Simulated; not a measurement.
# Nudged elastic band, with input and output: ZnH$_{4}$OF$_{2}$

- system: ZnH$_{4}$OF$_{2}$
- method: RKS PBE0-D4/def2-SVP

Figures and captions count atoms from 1; the log counts them from 0 in places.

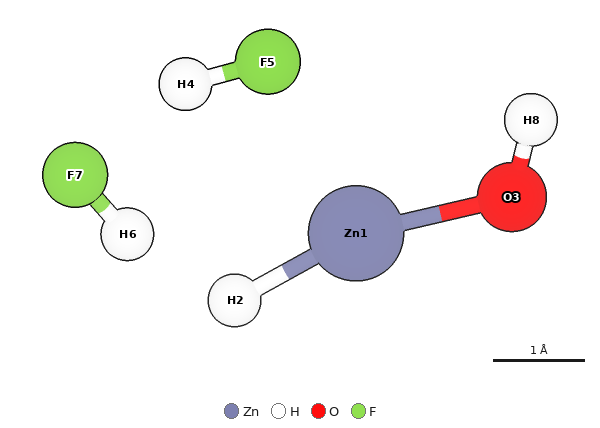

The starting structure (ball-and-stick view, seen at a tilt; atoms are numbered from 1 in the order of the input). Sticks mark near contacts. Bond lengths as drawn: F–H 0.95 Å, H–O 0.96 Å, H–Zn 1.55 Å and O–Zn 1.78 Å.

**The input**
```yaml
crystal:
  periodic: [false, false, false]
  atoms:
    - {symbol: Zn, position_ang: [0.388598, -0.928325, 0.390517]}
    - {symbol: H, position_ang: [1.265347, -0.538567, -0.829624]}
    - {symbol: O, position_ang: [-0.275458, -1.792183, 1.794235]}
    - {symbol: H, position_ang: [-0.637538, 1.399941, -0.534020]}
    - {symbol: F, position_ang: [-1.016889, 0.967441, 0.219611]}
    - {symbol: H, position_ang: [0.874613, 0.722110, -1.501661]}
    - {symbol: F, position_ang: [0.432613, 1.534258, -1.740180]}
    - {symbol: H, position_ang: [-1.031186, -1.364775, 2.201224]}
basis:
  gaussian: {orbitals: def2-SVP}
hamiltonian: {xc: pbe0, dispersion: d4}
neb:
  images: 5
  climbing: true
  max_iterations: 40
  initial_path: idpp
  final_atoms:
    - {symbol: Zn, position_ang: [-0.525303, -0.250660, 0.749301]}
    - {symbol: H, position_ang: [1.235421, -0.766777, -0.600479]}
    - {symbol: O, position_ang: [-0.011705, -1.761869, 1.501280]}
    - {symbol: H, position_ang: [-0.355782, 1.806252, -1.167467]}
    - {symbol: F, position_ang: [-1.156677, 1.276856, 0.102505]}
    - {symbol: H, position_ang: [1.070327, -0.129399, -0.974272]}
    - {symbol: F, position_ang: [0.273648, 1.870807, -1.867727]}
    - {symbol: H, position_ang: [-0.529827, -2.045310, 2.256960]}
```

Machine: 8 threads of Arm Neoverse V1, 23 GiB of memory available, shared host.

Launched with:
```bash
dft run in.yaml --threads 8 --pin off --events-out ev --progress --plain --max-ram 19148MiB
```

**Output**
```
Functional definition: PBE0
  name "PBE0"
  cite "Adamo & Barone, J. Chem. Phys. 110, 6158 (1999) doi:10.1063/1.478522"
  cite "Perdew, Burke & Ernzerhof, Phys. Rev. Lett. 77, 3865 (1996) doi:10.1103/PhysRevLett.77.3865"
  parent pbe
  parameter a = 0.25
  parameter kappa = 0.804
  parameter beta = 0.06672455060314922
  exchange = (1 - a)*pbe_x(kappa = kappa, mu = beta*pi^2/3) + a*exact_x
  correlation = pbe_c(beta = beta)
965 factors; integrals over basis functions are off by at most 3.4e-4 eV
mean field evaluation 1: about -55931.4713 eV, gradient 6.8e1 eV
mean field evaluation 2: about -55899.8867 eV, gradient 1.4e2 eV
mean field evaluation 4: about -55938.9122 eV, gradient 8.7e0 eV
mean field evaluation 8: about -55939.0883 eV, gradient 1.1e-1 eV
mean field -55939.08832025 eV, -2055.7235788934 hartree, gradient 2.7e-5 eV, S^2 0.000000; 0 other end points of the search recorded, 0 dependent functions left out
the calculation of the forces begins
reference -55939.08835231 eV, -2055.7235800714 hartree; 30, 30 occupied and 63, 63 virtual orbitals, 965 factors
968 factors; integrals over basis functions are off by at most 9.3e-4 eV
mean field evaluation 16: about -55930.8476 eV, gradient 7.2e1 eV
mean field evaluation 32: about -55939.2166 eV, gradient 8.1e-6 eV
mean field -55939.21655909 eV, -2055.7282915839 hartree, gradient 8.1e-6 eV, S^2 0.000000; 0 other end points of the search recorded, 0 dependent functions left out
[... from here on the field's lines of each further geometry are left out, up to the last ...]
WARN: NEB end point (image 0): max|allowed force component| = 2.361e-1 eV/Å (the criterion of neb.relax_end_points is 1.000e-2). That is over neb.f_tol: it is no minimum, so the barrier can be far off. Relax it first
WARN: NEB end point (image 6): max|allowed force component| = 3.840e-1 eV/Å (the criterion of neb.relax_end_points is 1.000e-2). That is over neb.f_tol: it is no minimum, so the barrier can be far off. Relax it first
NEB iter   1: max|band force component| = 3.183e0 eV/Å  barrier→ = 1.5687 eV  barrier← = 1.6952 eV  Δτ_max = 0.2000 Å  (188 SCF iters)
NEB iter   2: max|band force component| = 2.375e0 eV/Å  barrier→ = 0.5061 eV  barrier← = 0.6326 eV  Δτ_max = 0.1464 Å  (153 SCF iters)
NEB iter   3: max|band force component| = 9.035e-1 eV/Å  barrier→ = 0.3498 eV  barrier← = 0.4763 eV  Δτ_max = 0.1181 Å  (155 SCF iters)
NEB iter   4: max|band force component| = 1.434e0 eV/Å  barrier→ = 0.2767 eV  barrier← = 0.4032 eV  Δτ_max = 0.0597 Å  (154 SCF iters)
NEB iter   5: max|band force component| = 2.964e-1 eV/Å  barrier→ = 0.2535 eV  barrier← = 0.3800 eV  CI = image 2  Δτ_max = 0.0501 Å  (157 SCF iters)
NEB iter   6: max|band force component| = 1.212e-1 eV/Å  barrier→ = 0.2825 eV  barrier← = 0.4090 eV  CI = image 2  Δτ_max = 0.0369 Å  (146 SCF iters)
NEB iter   7: max|band force component| = 9.232e-2 eV/Å  barrier→ = 0.2796 eV  barrier← = 0.4061 eV  CI = image 2  Δτ_max = 0.0079 Å  (158 SCF iters)
the calculation of the forces begins
reference -55939.23239388 eV, -2055.7288735014 hartree; 30, 30 occupied and 63, 63 virtual orbitals, 967 factors
these checks for a lower state are left out or cut short: stability, starts, cluster_reference, orbital_swaps, neighbouring_geometries, increment
967 factors; integrals over basis functions are off by at most 1.3e-3 eV
mean field -55939.22894956 eV, -2055.7287469251 hartree, gradient 2.8e-6 eV, S^2 0.000000; 0 other end points of the search recorded, 0 dependent functions left out
the calculation of the forces begins
reference -55939.22898471 eV, -2055.7287482167 hartree; 30, 30 occupied and 63, 63 virtual orbitals, 967 factors
NEB iter   8: max|band force component| = 4.794e-2 eV/Å  barrier→ = 0.2790 eV  barrier← = 0.4054 eV  CI = image 2  CI's point: of a kind that is not told: the force calls were inconclusive, a negative curvature could not be distinguished from the path's own, the only one lies far off the path, or fixed occupations may fill a level only in part  Δτ_max = 0.0000 Å  (1121 SCF iters)
```

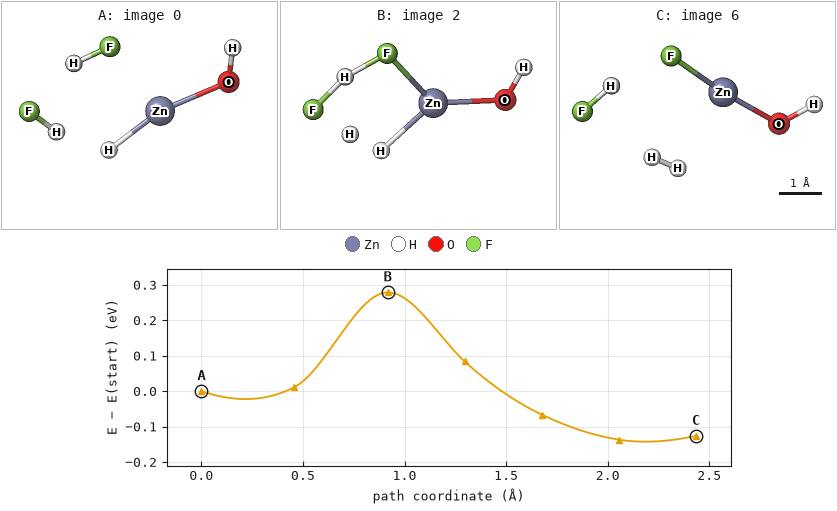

Images of the last band (counted from 0; ball-and-stick, seen at a tilt) above the energy along the path; the line is a cubic interpolation that uses the forces. The highest image is number 2, 0.279 eV above the start and 0.405 eV above the end (the climbing image); the end lies 0.126 eV below the start. The path is 2.43 Å long. The band converged in 8 iterations. The end points carry forces over 0.1 eV/Å, so they aren't fully relaxed minima and the barriers are approximate.

```
Total energy: -55938.88764044 eV, -2055.7162040463 hartree
Atom 0 at     0.064970    -0.584407     0.428120 Å, force    -0.009247     0.007944     0.002848 eV/Å
Atom 1 at     1.141536    -0.328588    -0.881921 Å, force    -0.007839     0.019368    -0.008818 eV/Å
Atom 2 at    -0.052485    -1.886574     1.643480 Å, force     0.000436     0.004911    -0.004478 eV/Å
Atom 3 at    -0.460506     1.457995    -0.761403 Å, force    -0.014209    -0.005778     0.019465 eV/Å
Atom 4 at    -0.998488     1.022859     0.156067 Å, force     0.021177     0.002218    -0.023898 eV/Å
Atom 5 at     0.804611     0.497462    -1.238572 Å, force    -0.006777    -0.000471     0.007324 eV/Å
Atom 6 at     0.278603     1.563877    -1.605737 Å, force     0.014297    -0.019919     0.002698 eV/Å
Atom 7 at    -0.778140    -1.742723     2.260067 Å, force     0.002162    -0.008272     0.004858 eV/Å
Dipole moment:    -0.039493     0.069266    -0.017337 e Å
```

**The last band as extended XYZ (Å, eV, eV/Å)**
```
8
Properties=species:S:1:pos:R:3:forces:R:3 image=0 energy=-55939.16657
Zn    0.3886   -0.9283    0.3905   -0.2361   0.1889   0.0805
H     1.2653   -0.5386   -0.8296    0.0651   0.0055  -0.0709
O    -0.2755   -1.7922    1.7942    0.1853  -0.0985  -0.1051
H    -0.6375    1.3999   -0.5340    0.0902  -0.0033  -0.0893
F    -1.0169    0.9674    0.2196    0.1386  -0.1821   0.0126
H     0.8746    0.7221   -1.5017   -0.0585   0.0113   0.0500
F     0.4326    1.5343   -1.7402   -0.0480  -0.0282   0.0731
H    -1.0312   -1.3648    2.2012   -0.1365   0.1063   0.0491
8
Properties=species:S:1:pos:R:3:forces:R:3 image=1 energy=-55939.15493
Zn    0.2250   -0.7410    0.3973    0.1396  -0.1462  -0.0176
H     1.1770   -0.4303   -0.8332    0.0116  -0.0356   0.0229
O    -0.1606   -1.8567    1.7296   -0.0549   0.0482   0.0153
H    -0.5575    1.4196   -0.6318   -0.1088  -0.0281   0.1336
F    -0.9920    1.0230    0.1489    0.0111  -0.0049  -0.0081
H     0.8132    0.6775   -1.3963    0.0003   0.1154  -0.1110
F     0.4016    1.5223   -1.6988    0.0484   0.0118  -0.0499
H    -0.9066   -1.6144    2.2843   -0.0473   0.0395   0.0148
8
Properties=species:S:1:pos:R:3:forces:R:3 image=2 energy=-55938.88761
Zn    0.0650   -0.5844    0.4281   -0.0092   0.0079   0.0028
H     1.1415   -0.3286   -0.8819   -0.0078   0.0194  -0.0088
O    -0.0525   -1.8866    1.6435    0.0004   0.0049  -0.0045
H    -0.4605    1.4580   -0.7614   -0.0142  -0.0058   0.0195
F    -0.9985    1.0229    0.1561    0.0212   0.0022  -0.0239
H     0.8046    0.4975   -1.2386   -0.0068  -0.0005   0.0073
F     0.2786    1.5639   -1.6057    0.0143  -0.0199   0.0027
H    -0.7781   -1.7427    2.2601    0.0022  -0.0083   0.0049
8
Properties=species:S:1:pos:R:3:forces:R:3 image=3 energy=-55939.08251
Zn   -0.0630   -0.5230    0.5061   -0.2258   0.0875   0.1560
H     1.1877   -0.3500   -0.9109    0.0796  -0.0794  -0.0142
O     0.0252   -1.9288    1.5987    0.0789  -0.0412  -0.0456
H    -0.4532    1.5742   -0.8663    0.0718   0.1548  -0.2040
F    -1.0455    1.0019    0.2228   -0.0285   0.0146   0.0172
H     0.8651    0.3493   -1.1745    0.1084  -0.2367   0.0899
F     0.1674    1.7206   -1.6242   -0.1461   0.1820  -0.0051
H    -0.6837   -1.8443    2.2483    0.0617  -0.0815   0.0059
8
Properties=species:S:1:pos:R:3:forces:R:3 image=4 energy=-55939.23263
Zn   -0.2201   -0.4571    0.6103   -0.1356   0.0507   0.0952
H     1.2177   -0.4309   -0.8732    0.0248  -0.0738   0.0368
O     0.0834   -1.9362    1.5443    0.0483  -0.0047  -0.0452
H    -0.4640    1.6833   -0.9465   -0.0037   0.0662  -0.0520
F    -1.0960    1.0663    0.2216   -0.0236   0.0613  -0.0272
H     0.9086    0.2426   -1.1283    0.0352  -0.0792   0.0310
F     0.1380    1.8250   -1.6820   -0.0094   0.0711  -0.0509
H    -0.5675   -1.9930    2.2540    0.0639  -0.0917   0.0122
8
Properties=species:S:1:pos:R:3:forces:R:3 image=5 energy=-55939.30329
Zn   -0.3760   -0.3707    0.6963   -0.0414   0.0220   0.0239
H     1.2062   -0.5332   -0.7751   -0.0036  -0.0231   0.0230
O     0.1158   -1.8857    1.4671    0.0104   0.0130  -0.0215
H    -0.4532    1.7517   -1.0144    0.0058   0.0125  -0.0161
F    -1.1494    1.1597    0.1997   -0.0123   0.0261  -0.0095
H     0.9339    0.1332   -1.0614    0.0103  -0.0320   0.0166
F     0.1607    1.8584   -1.7340   -0.0035   0.0133  -0.0079
H    -0.4377   -2.1134    2.2220    0.0343  -0.0317  -0.0084
8
Properties=species:S:1:pos:R:3:forces:R:3 image=6 energy=-55939.29304
Zn   -0.4650   -0.3322    0.7574   -0.0044   0.0590  -0.0477
H     1.2430   -0.6448   -0.7169    0.0958  -0.3121   0.1661
O     0.1819   -1.8529    1.3754    0.1086   0.0474  -0.1485
H    -0.5316    1.8517   -1.0201   -0.0210  -0.0324   0.0487
F    -1.2242    1.1903    0.2516    0.0562   0.0099  -0.0650
H     1.0182    0.0036   -1.0367   -0.1746   0.3840  -0.1467
F     0.0513    2.0022   -1.7470    0.0239  -0.0948   0.0564
H    -0.2735   -2.2178    2.1365   -0.0846  -0.0611   0.1367
```

**Summary**

| quantity | value |
| --- | --- |
| outcome | converged |
| barrier, forward | 0.279 eV |
| barrier, backward | 0.405 eV |
| dipole moment (one image of the band) | 0.39 D |
| wall time | 50 s (CPU time 5.3 min) |
| peak memory | 0.47 GiB |
